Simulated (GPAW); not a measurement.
**CuI (Marshite): what the settings do to the optical spectrum**

Aim: to see which settings the spectrum of CuI (Marshite) depends on, and what each costs. The cell comes from an older database entry, whose edges can differ from later determinations, mostly by under a per cent.

Program: GPAW 26.7.0. Level of theory: DFT, LDA, plane-wave PAW (GPAW data sets), scalar-relativistic, RPA, optical limit. Results are calculated unless marked as measured.

The database entry behind the starting cell differs from later determinations by our own check (about 0.15 % long (mineral sample)), so it need not match the best structure at ambient conditions.

**1. Set-up**

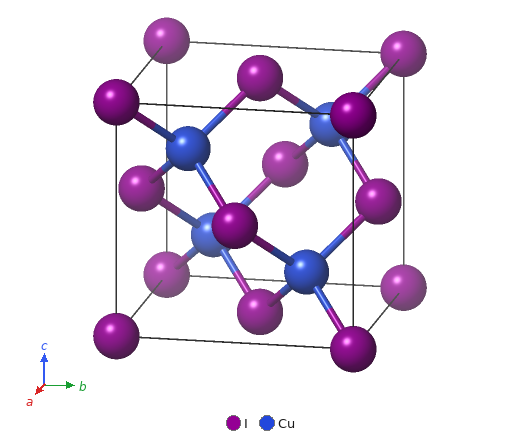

The starting structure, seen slightly off an axis (iodine purple, copper blue). This picture shows the conventional cell, with its axes. Bonds to atoms that aren't drawn are left out. Some periodic images of atoms are drawn too.

**2. Ground state**

The self-consistent density comes first; it also tells whether there is a gap, which decides the occupations and the need for a Drude term.

This step: DFT, LDA, plane-wave PAW (GPAW data sets), scalar-relativistic, ground state (GPAW 26.7.0).

The input, gs.py:

```python
from ase import Atoms
from ase.dft.bandgap import bandgap
from gpaw import GPAW, PW, FermiDirac

atoms = Atoms(['I', 'Cu'],
              cell=[[0.00000000, 3.03150000, 3.03150000],
                    [3.03150000, 0.00000000, 3.03150000],
                    [3.03150000, 3.03150000, 0.00000000]],
              scaled_positions=[[0.00000000, 0.00000000, 0.00000000],
                                [0.75000000, 0.75000000, 0.75000000]],
              pbc=[True, True, True])
atoms.calc = GPAW(mode=PW(450), xc='LDA', kpts={'size': (6, 6, 6), 'gamma': True},
                  occupations=FermiDirac(0.05), maxiter=150, txt='gs.txt')
print('energy (eV)', atoms.get_potential_energy())
print('Fermi level (eV)', atoms.calc.get_fermi_level())
print('valence electrons', atoms.calc.get_number_of_electrons())
print('gap (eV)', bandgap(atoms.calc, output=None)[0])
print('direct gap (eV)', bandgap(atoms.calc, direct=True, output=None)[0])
atoms.calc.write('gs.gpw')
```

Started as:

```sh
OMP_NUM_THREADS=1 python gs.py
```

Numbers of over 12 decimals in the logs are rounded to 6 here.

Log:

```text
__  _  _
 | _ |_)|_||  |
 |__||  | ||/\| - 26.7.0

Versions:
  Python: 3.12.14
  ASE:    3.29.0
  Numpy:  2.5.5
  Scipy:  1.18.1
  Libxc:  7.0.0

Input parameters:
  mode=PW(ecut=450.000000),
  kpts=MonkhorstPack(size=(6, 6, 6), gamma=True),
  maxiter=150,
  occupations=Occupations(name='fermi-dirac', width=0.05, fixmagmom=False),
  xc=XC(name='LDA')

Diagonalizing LCAO Hamiltonian
Converting LCAO to pw mode

[...]
|          1 |         0.452 |     2.000 |
|          2 |         0.452 |     2.000 |
[...]
|         11 |         8.973 |     0.000 |
|         12 |         8.973 |     0.000 |

Gap: 0.954 eV
Transition (v -> c):
  (s=0, k=0, n=8, [0.00, 0.00, 0.00]) -> (s=0, k=0, n=9, [0.00, 0.00, 0.00])
No difference between direct/indirect transitions

--- standard output ---
energy (eV) -6.772137
Fermi level (eV) 4.597252
valence electrons 18.0
gap (eV) 0.954433
direct gap (eV) 0.954433
[key lines of the parts left out:]
Converged in 9 steps
Free energy:      -6.772138
dipole moment: (-27.689732, -27.689732, -27.689732)  # |e|*Ang
```

Elapsed: 4.8 s, on 1 thread of Arm Neoverse V2, shared host; peak memory 0.13 GiB.

Numbers from this step:

| Item | Value |
| --- | --- |
| energy | -6.772 eV |
| Fermi energy | 4.597 eV |
| gap on the k-mesh | 0.9544 eV |
| direct gap on the mesh | 0.9544 eV |
| electrons | 18 |

There is a gap, 0.95 eV on this mesh (points off the mesh can give less), so no carriers' term is needed.

**3. Bands for the response**

At the fixed density, many empty bands are solved on the mesh of the response, since the spectrum sums over them.

This step: DFT, LDA, plane-wave PAW (GPAW data sets), scalar-relativistic, bands at fixed density (GPAW 26.7.0).

The input, nscf.py:

```python
from ase.dft.bandgap import bandgap
from gpaw import GPAW, FermiDirac

calc = GPAW('gs.gpw').fixed_density(kpts={'size': (16, 16, 16), 'gamma': True}, nbands=43, convergence={'bands': 37},
                                    occupations=FermiDirac(0.001), txt='nscf.txt')
print('gap (eV)', bandgap(calc, output=None)[0])
print('direct gap (eV)', bandgap(calc, direct=True, output=None)[0])
print('top band over the Fermi level (eV)', min(calc.get_eigenvalues(kpt=k)[36] for k in range(len(calc.get_ibz_k_points()))) - calc.get_fermi_level())
calc.write('full.gpw', mode='all')
```

Started as:

```sh
OMP_NUM_THREADS=1 python nscf.py
```

Log:

```text
Diagonalizing LCAO Hamiltonian
Converting LCAO to pw mode
convergence criteria:
- Maximum integral of absolute [eigenst]ate change: 4e-08 eV^2 / valence electron
maximum number of iterations: 150

SCF iterations
|iter     |      energy | eigst |  dens |
|iter:   1||             | +3.55 |       |
|iter:   2||             | +2.15 |       |
|iter:   3||             | +1.30 |       |
[...]
|iter:  17||             | -6.75 |       |
|iter:  18||             | -7.18 |       |
|iter:  19||             | -7.57c|       |
SCF steps: 19
  __  _  _
 | _ |_)|_||  |
 |__||  | ||/\| - 26.7.0

Versions:
  Python: 3.12.14
  ASE:    3.29.0
  Numpy:  2.5.5
  Scipy:  1.18.1
  Libxc:  7.0.0

Input parameters:
  mode=PW(ecut=450.000000),
  convergence={'bands': 37},
  gpts=array([21, 21, 21]),
  kpts=MonkhorstPack(size=(16, 16, 16), gamma=True),
  maxiter=150,
  nbands=43,
  occupations=Occupations(name='fermi-dirac', width=0.001, fixmagmom=False),
  parallel={},
  xc=XC(name='LDA')

--- standard output ---
gap (eV) 0.954433
direct gap (eV) 0.954433
top band over the Fermi level (eV) 29.642743
```

Wall time 3.4 min (1 thread); peak memory 0.3 GiB.

**4. Dielectric function, RPA**

Local fields let the induced charge screen the field inside the cell, which as a rule lowers ε, most along directions where the density is uneven.

This step: DFT, LDA, plane-wave PAW (GPAW data sets), scalar-relativistic, RPA, optical limit (GPAW 26.7.0).

The input, df.py:

```python
from gpaw.response.df import DielectricFunction

df = DielectricFunction('full.gpw', frequencies={'type': 'nonlinear', 'domega0': 0.03, 'omega2': 8},
                        ecut=50,
                        eta=0.1,
                        nbands=37,
                        txt='df.txt')
for direction in ['x']:
    df.get_dielectric_function(xc='RPA', direction=direction, filename=f'df_{direction}.csv')
```

Started as:

```sh
OMP_NUM_THREADS=1 python df.py
```

Log:

```text
Using integrator: PointIntegrator
NonLinearFrequencyDescriptor(from 0.000 to 49.084 eV, 463 points)
Nonperiodic BCs:  [False False False]
Using integrator: PointIntegrator
NonLinearFrequencyDescriptor(from 0.000 to 49.084 eV, 463 points)
Nonperiodic BCs:  [False False False]

Calculating chi0 body with:
    Ground state adapter containing:
    Number of spins: 1
    Number of kpoints: 4096
    Number of irreducible kpoints: 145
    Number of completely occupied states: 9
    Number of partially occupied states: 9

    Linear response parametrization:
    q_c: [0.0, 0.0, 0.0]
[...]
Calculating chi0 optical extensions with:
    Ground state adapter containing:
    Number of spins: 1
    Number of kpoints: 4096
    Number of irreducible kpoints: 145
    Number of completely occupied states: 9
    Number of partially occupied states: 9

    Linear response parametrization:
    Number of frequency points: 463
    Planewave cutoff: 50.0
    Number of bands: 37
    Number of planewaves: 59
    Broadening (eta): 0.1
Integrating chi0 head and wings.

Symmetries of q_c:
    Direct symmetries (Uq -> q): 24
    Indirect symmetries (TUq -> q): 24
In total 48 allowed symmetries.

145 groups of equivalent kpoints. 96.4599609375% reduction.

Integral kind: spectral function wings
```

Elapsed: 18 s, on 1 thread; peak memory 0.3 GiB.

Numbers from this step:

* electronic dielectric constant ε∞, mean over x, y and z (by symmetry where fewer were run): 6.409

The Im ε, E ∥ x has structure finer than the step of the table below, so its rows give means over 1 eV, whole bins alone (the curve runs from 0 to 19.9 eV). Peaks (eV: height): 3.0: 4.86, 4.3: 8.63, 7.0: 8.49.

Sum at mesh points, not converged in k; values under the direct gap are tails of Lorentzian lines. Table of Im ε, E ∥ x by photon energy; means over each step:

```tsv
photon energy (eV)	Im ε, E ∥ x
1	0.573
2	1.65
3	3.84
4	5.48
5	4.54
6	5.63
7	6.90
8	3.22
9	2.82
10	2.58
11	1.45
12	1.11
13	0.974
14	0.765
15	0.681
16	0.576
17	0.534
18	0.548
19	0.386
```

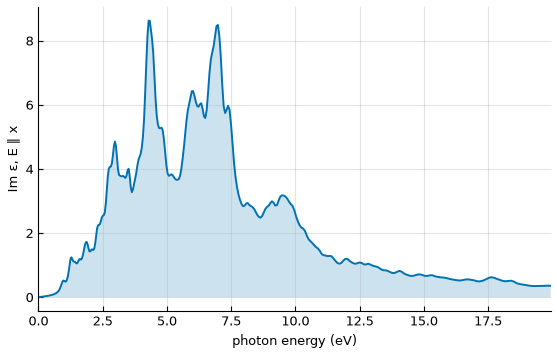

Im ε, E ∥ x, plotted against photon energy.

**5. Scissors of 0.5 eV**

A scissors shift moves all empty bands up rigidly, as a cheap stand-in for the quasiparticle correction.

df.py, as its differences from that of step 4:

```diff
@@ -6,2 +6,3 @@
                         nbands=37,
+                        eshift=0.5,
                         txt='df.txt')
```

Started as:

```sh
OMP_NUM_THREADS=1 python df.py
```

Log:

```text
Using integrator: PointIntegrator
NonLinearFrequencyDescriptor(from 0.000 to 49.084 eV, 463 points)
Nonperiodic BCs:  [False False False]
Using integrator: PointIntegrator
NonLinearFrequencyDescriptor(from 0.000 to 49.084 eV, 463 points)
Nonperiodic BCs:  [False False False]

Calculating chi0 body with:
    Ground state adapter containing:
    Number of spins: 1
    Number of kpoints: 4096
    Number of irreducible kpoints: 145
    Number of completely occupied states: 9
    Number of partially occupied states: 9

    Linear response parametrization:
    q_c: [0.0, 0.0, 0.0]
[...]
Calculating chi0 optical extensions with:
    Ground state adapter containing:
    Number of spins: 1
    Number of kpoints: 4096
    Number of irreducible kpoints: 145
    Number of completely occupied states: 9
    Number of partially occupied states: 9

    Linear response parametrization:
    Number of frequency points: 463
    Planewave cutoff: 50.0
    Number of bands: 37
    Number of planewaves: 59
    Broadening (eta): 0.1
Integrating chi0 head and wings.

Symmetries of q_c:
    Direct symmetries (Uq -> q): 24
    Indirect symmetries (TUq -> q): 24
In total 48 allowed symmetries.

145 groups of equivalent kpoints. 96.4599609375% reduction.

Integral kind: spectral function wings
```

Wall time 18 s (1 thread); peak memory 0.3 GiB.

Read-outs, printed or worked out from the files:

| Item | Value |
| --- | --- |
| electronic dielectric constant ε∞, mean over x, y and z (by symmetry where fewer were run) | 5.827 |
| main peak of Im epsilon, first axis | 4.812 eV |

The Im ε has structure finer than the step of the table below, so its rows give means over 1 eV, whole bins alone (the curve runs from 0 to 19.9 eV). Peaks (eV: height): base run 3.0: 4.86, 4.3: 8.63, 7.0: 8.49; scissors of 0.5 eV 3.5: 4.83, 4.8: 8.64, 7.4: 8.51.

The runs together. Table of Im ε by photon energy; means over each step:

```tsv
photon energy (eV)	base run	scissors of 0.5 eV
1	0.573	0.150
2	1.65	1.16
3	3.84	2.84
4	5.48	3.90
5	4.54	6.22
6	5.63	4.52
7	6.90	6.70
8	3.22	5.04
9	2.82	2.75
10	2.58	3.00
11	1.45	1.92
12	1.11	1.21
13	0.974	1.07
14	0.765	0.857
15	0.681	0.721
16	0.576	0.646
17	0.534	0.546
18	0.548	0.561
19	0.386	0.467
```

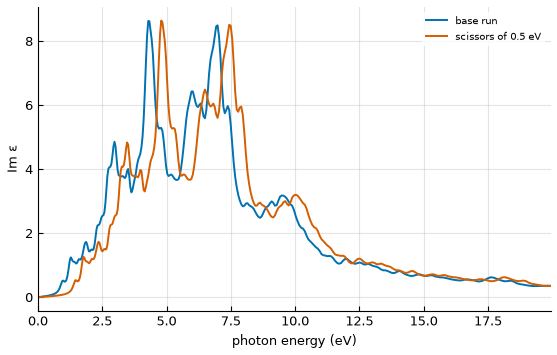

Im ε against photon energy.

ε∞ goes from 6.41 to 5.83, at about the same cost with the bands' step included (this step alone took 18 s, against 18 s).

**6. ALDA kernel**

The adiabatic LDA kernel adds short-range exchange and correlation to the response; in crystals it binds no excitons.

This step: DFT, LDA, plane-wave PAW (GPAW data sets), scalar-relativistic, linear-response TDDFT with the ALDA kernel, optical limit (GPAW 26.7.0).

The input, df.py:

```python
from gpaw.response.df import DielectricFunction

df = DielectricFunction('full.gpw', frequencies={'type': 'nonlinear', 'domega0': 0.03, 'omega2': 8},
                        ecut=50,
                        eta=0.1,
                        nbands=37,
                        txt='df.txt')
for direction in ['x']:
    df.get_dielectric_function(xc='ALDA', direction=direction, filename=f'df_{direction}.csv')
```

Started as:

```sh
OMP_NUM_THREADS=1 python df.py
```

Log:

```text
Using integrator: PointIntegrator
NonLinearFrequencyDescriptor(from 0.000 to 49.084 eV, 463 points)
Nonperiodic BCs:  [False False False]
Using integrator: PointIntegrator
NonLinearFrequencyDescriptor(from 0.000 to 49.084 eV, 463 points)
Nonperiodic BCs:  [False False False]

Calculating chi0 body with:
    Ground state adapter containing:
    Number of spins: 1
    Number of kpoints: 4096
    Number of irreducible kpoints: 145
    Number of completely occupied states: 9
    Number of partially occupied states: 9

    Linear response parametrization:
    q_c: [0.0, 0.0, 0.0]
[...]
Calculating chi0 optical extensions with:
    Ground state adapter containing:
    Number of spins: 1
    Number of kpoints: 4096
    Number of irreducible kpoints: 145
    Number of completely occupied states: 9
    Number of partially occupied states: 9

    Linear response parametrization:
    Number of frequency points: 463
    Planewave cutoff: 50.0
    Number of bands: 37
    Number of planewaves: 59
    Broadening (eta): 0.1
Integrating chi0 head and wings.

Symmetries of q_c:
    Direct symmetries (Uq -> q): 24
    Indirect symmetries (TUq -> q): 24
In total 48 allowed symmetries.

145 groups of equivalent kpoints. 96.4599609375% reduction.

Integral kind: spectral function wings
```

Run time: 19 s. Hardware: 1 thread; peak memory 0.59 GiB.

Read-outs, printed or worked out from the files:

```
electronic dielectric constant ε∞, mean over x, y and z (by symmetry where fewer were run) : 6.665
```

The Im ε has structure finer than the step of the table below, so its rows give means over 1 eV, whole bins alone (the curve runs from 0 to 19.9 eV). Peaks (eV: height): base run 3.0: 4.86, 4.3: 8.63, 7.0: 8.49; ALDA kernel 3.0: 5.12, 4.3: 8.95, 6.9: 9.17.

The runs together. Im ε against photon energy; means over each step:

```tsv
photon energy (eV)	base run	ALDA kernel
1	0.573	0.593
2	1.65	1.75
3	3.84	4.05
4	5.48	5.69
5	4.54	4.68
6	5.63	6.50
7	6.90	7.30
8	3.22	3.14
9	2.82	2.96
10	2.58	2.53
11	1.45	1.40
12	1.11	1.10
13	0.974	0.960
14	0.765	0.768
15	0.681	0.697
16	0.576	0.567
17	0.534	0.539
18	0.548	0.530
19	0.386	0.373
```

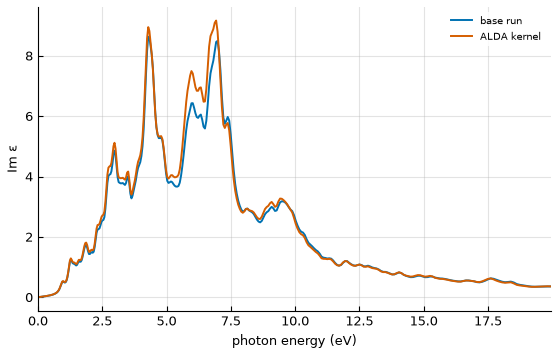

Im ε against photon energy.

ε∞ goes from 6.41 to 6.66, at about the same cost with the bands' step included (this step alone took 19 s, against 18 s).

**7. Broadening, 0.02 eV**

The broadening is typed; it stands in for lifetimes and for the finite mesh, and it sets peak heights.

This step: DFT, LDA, plane-wave PAW (GPAW data sets), scalar-relativistic, RPA, optical limit (GPAW 26.7.0).

The input, df.py:

```python
from gpaw.response.df import DielectricFunction

df = DielectricFunction('full.gpw', frequencies={'type': 'nonlinear', 'domega0': 0.03, 'omega2': 8},
                        ecut=50,
                        eta=0.02,
                        nbands=37,
                        txt='df.txt')
for direction in ['x']:
    df.get_dielectric_function(xc='RPA', direction=direction, filename=f'df_{direction}.csv')
```

Started as:

```sh
OMP_NUM_THREADS=1 python df.py
```

Log:

```text
Using integrator: PointIntegrator
NonLinearFrequencyDescriptor(from 0.000 to 49.084 eV, 463 points)
Nonperiodic BCs:  [False False False]
Using integrator: PointIntegrator
NonLinearFrequencyDescriptor(from 0.000 to 49.084 eV, 463 points)
Nonperiodic BCs:  [False False False]

Calculating chi0 body with:
    Ground state adapter containing:
    Number of spins: 1
    Number of kpoints: 4096
    Number of irreducible kpoints: 145
    Number of completely occupied states: 9
    Number of partially occupied states: 9

    Linear response parametrization:
    q_c: [0.0, 0.0, 0.0]
[...]
Calculating chi0 optical extensions with:
    Ground state adapter containing:
    Number of spins: 1
    Number of kpoints: 4096
    Number of irreducible kpoints: 145
    Number of completely occupied states: 9
    Number of partially occupied states: 9

    Linear response parametrization:
    Number of frequency points: 463
    Planewave cutoff: 50.0
    Number of bands: 37
    Number of planewaves: 59
    Broadening (eta): 0.02
Integrating chi0 head and wings.

Symmetries of q_c:
    Direct symmetries (Uq -> q): 24
    Indirect symmetries (TUq -> q): 24
In total 48 allowed symmetries.

145 groups of equivalent kpoints. 96.4599609375% reduction.

Integral kind: spectral function wings
```

The job ended after 18 s (1 thread; peak memory 0.3 GiB).

Numbers from this step:

* electronic dielectric constant ε∞, mean over x, y and z (by symmetry where fewer were run): 6.414

The Im ε has structure finer than the step of the table below, so its rows give means over 1 eV, whole bins alone (the curve runs from 0 to 19.9 eV). Peaks (eV: height): base run 3.0: 4.86, 4.3: 8.63, 7.0: 8.49; broadening, 0.02 eV 3.0: 6.88, 4.3: 12.3, 4.5: 10.1, 6.0: 7.57, 6.3: 7.13, 7.0: 10.4, 7.4: 7.17.

The runs together. The Im ε by photon energy; means over each step:

```tsv
photon energy (eV)	base run	broadening, 0.02 eV
1	0.573	0.544
2	1.65	1.60
3	3.84	3.98
4	5.48	5.84
5	4.54	4.31
6	5.63	5.74
7	6.90	7.35
8	3.22	3.04
9	2.82	2.80
10	2.58	2.64
11	1.45	1.41
12	1.11	1.07
13	0.974	0.968
14	0.765	0.750
15	0.681	0.674
16	0.576	0.562
17	0.534	0.524
18	0.548	0.561
19	0.386	0.373
```

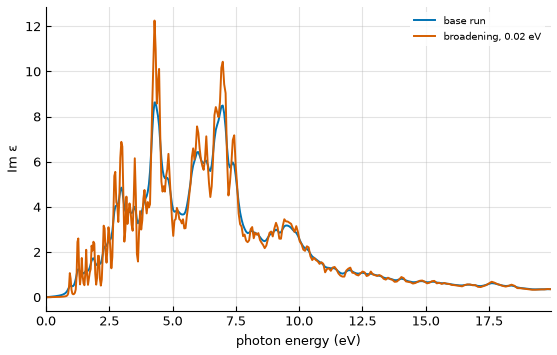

Im ε, plotted against photon energy.

ε∞ stays at 6.41, at about the same cost with the bands' step included (this step alone took 18 s, against 18 s).

**8. The ladder**

Times include the step that made the bands; memory is that of the last step alone.

Times are for 1 thread of Arm Neoverse V2, shared host. Results by setting:

```tsv
no.	run	electronic dielectric constant ε∞, mean over x, y and z (by symmetry where fewer were run)	time	memory (GiB)
1	dielectric function, RPA	6.409	3.7 min	0.3
2	scissors of 0.5 eV	5.827	3.7 min	0.3
3	ALDA kernel	6.665	3.7 min	0.59
4	broadening, 0.02 eV	6.414	3.7 min	0.3
```

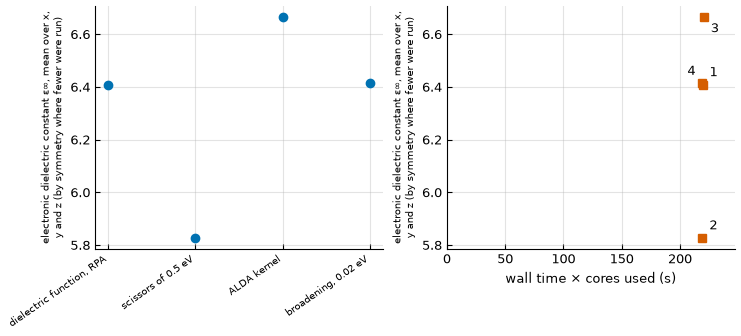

The series as plots; the last panel sets the first result against cost, with the runs numbered as in the table.

**9. What came out**

| Quantity | Value |
| --- | --- |
| electronic dielectric constant ε∞, mean over x, y and z (by symmetry where fewer were run) (RPA) | 6.41 |

In words: ε∞ moves most in “scissors of 0.5 eV” (-9 %) and “ALDA kernel” (+4 %). It changes by under 1 % in “broadening, 0.02 eV”. On the mesh the gap is 0.95 eV and the least direct gap 0.95 eV. Across the runs of step 8 the electronic dielectric constant ε∞, mean over x, y and z (by symmetry where fewer were run) runs from 5.83 (scissors of 0.5 eV) to 6.66 (ALDA kernel). In the base spectrum excitons and phonon-assisted transitions are missing; LDA gaps are as a rule too small, which pulls the onset down and ε∞ up. Spin-orbit coupling is left out although heavy atoms are present. In this version of GPAW the matrix elements of the optical limit are incomplete, which can lower ε − 1 by up to a tenth where first-row anions or d states rule, and shift it by more in d metals. In the base run the sum runs over mesh points 0.11 Å⁻¹ apart with no interpolation, so peaks are partly noise of the mesh; over so small a direct gap single mesh points weigh heavily, so ε∞, n and their changes from run to run can be far off. Besides steps told in other documents, this task had 2 runs with a known fault of program or setting; those not told in a step above aren't shown.

[Machine, clock and banner lines and Python warnings are left out of the logs.]

[Logs are printed without paths, hosts, clocks, repeated set-up lines and the standing remarks that a program may print on its own settings, such as how far it seeks lower states.]

[Hosts, paths, dates, database ids (printed as entryN), source tags and the programs' standing remarks are cut or masked in the printed files.]
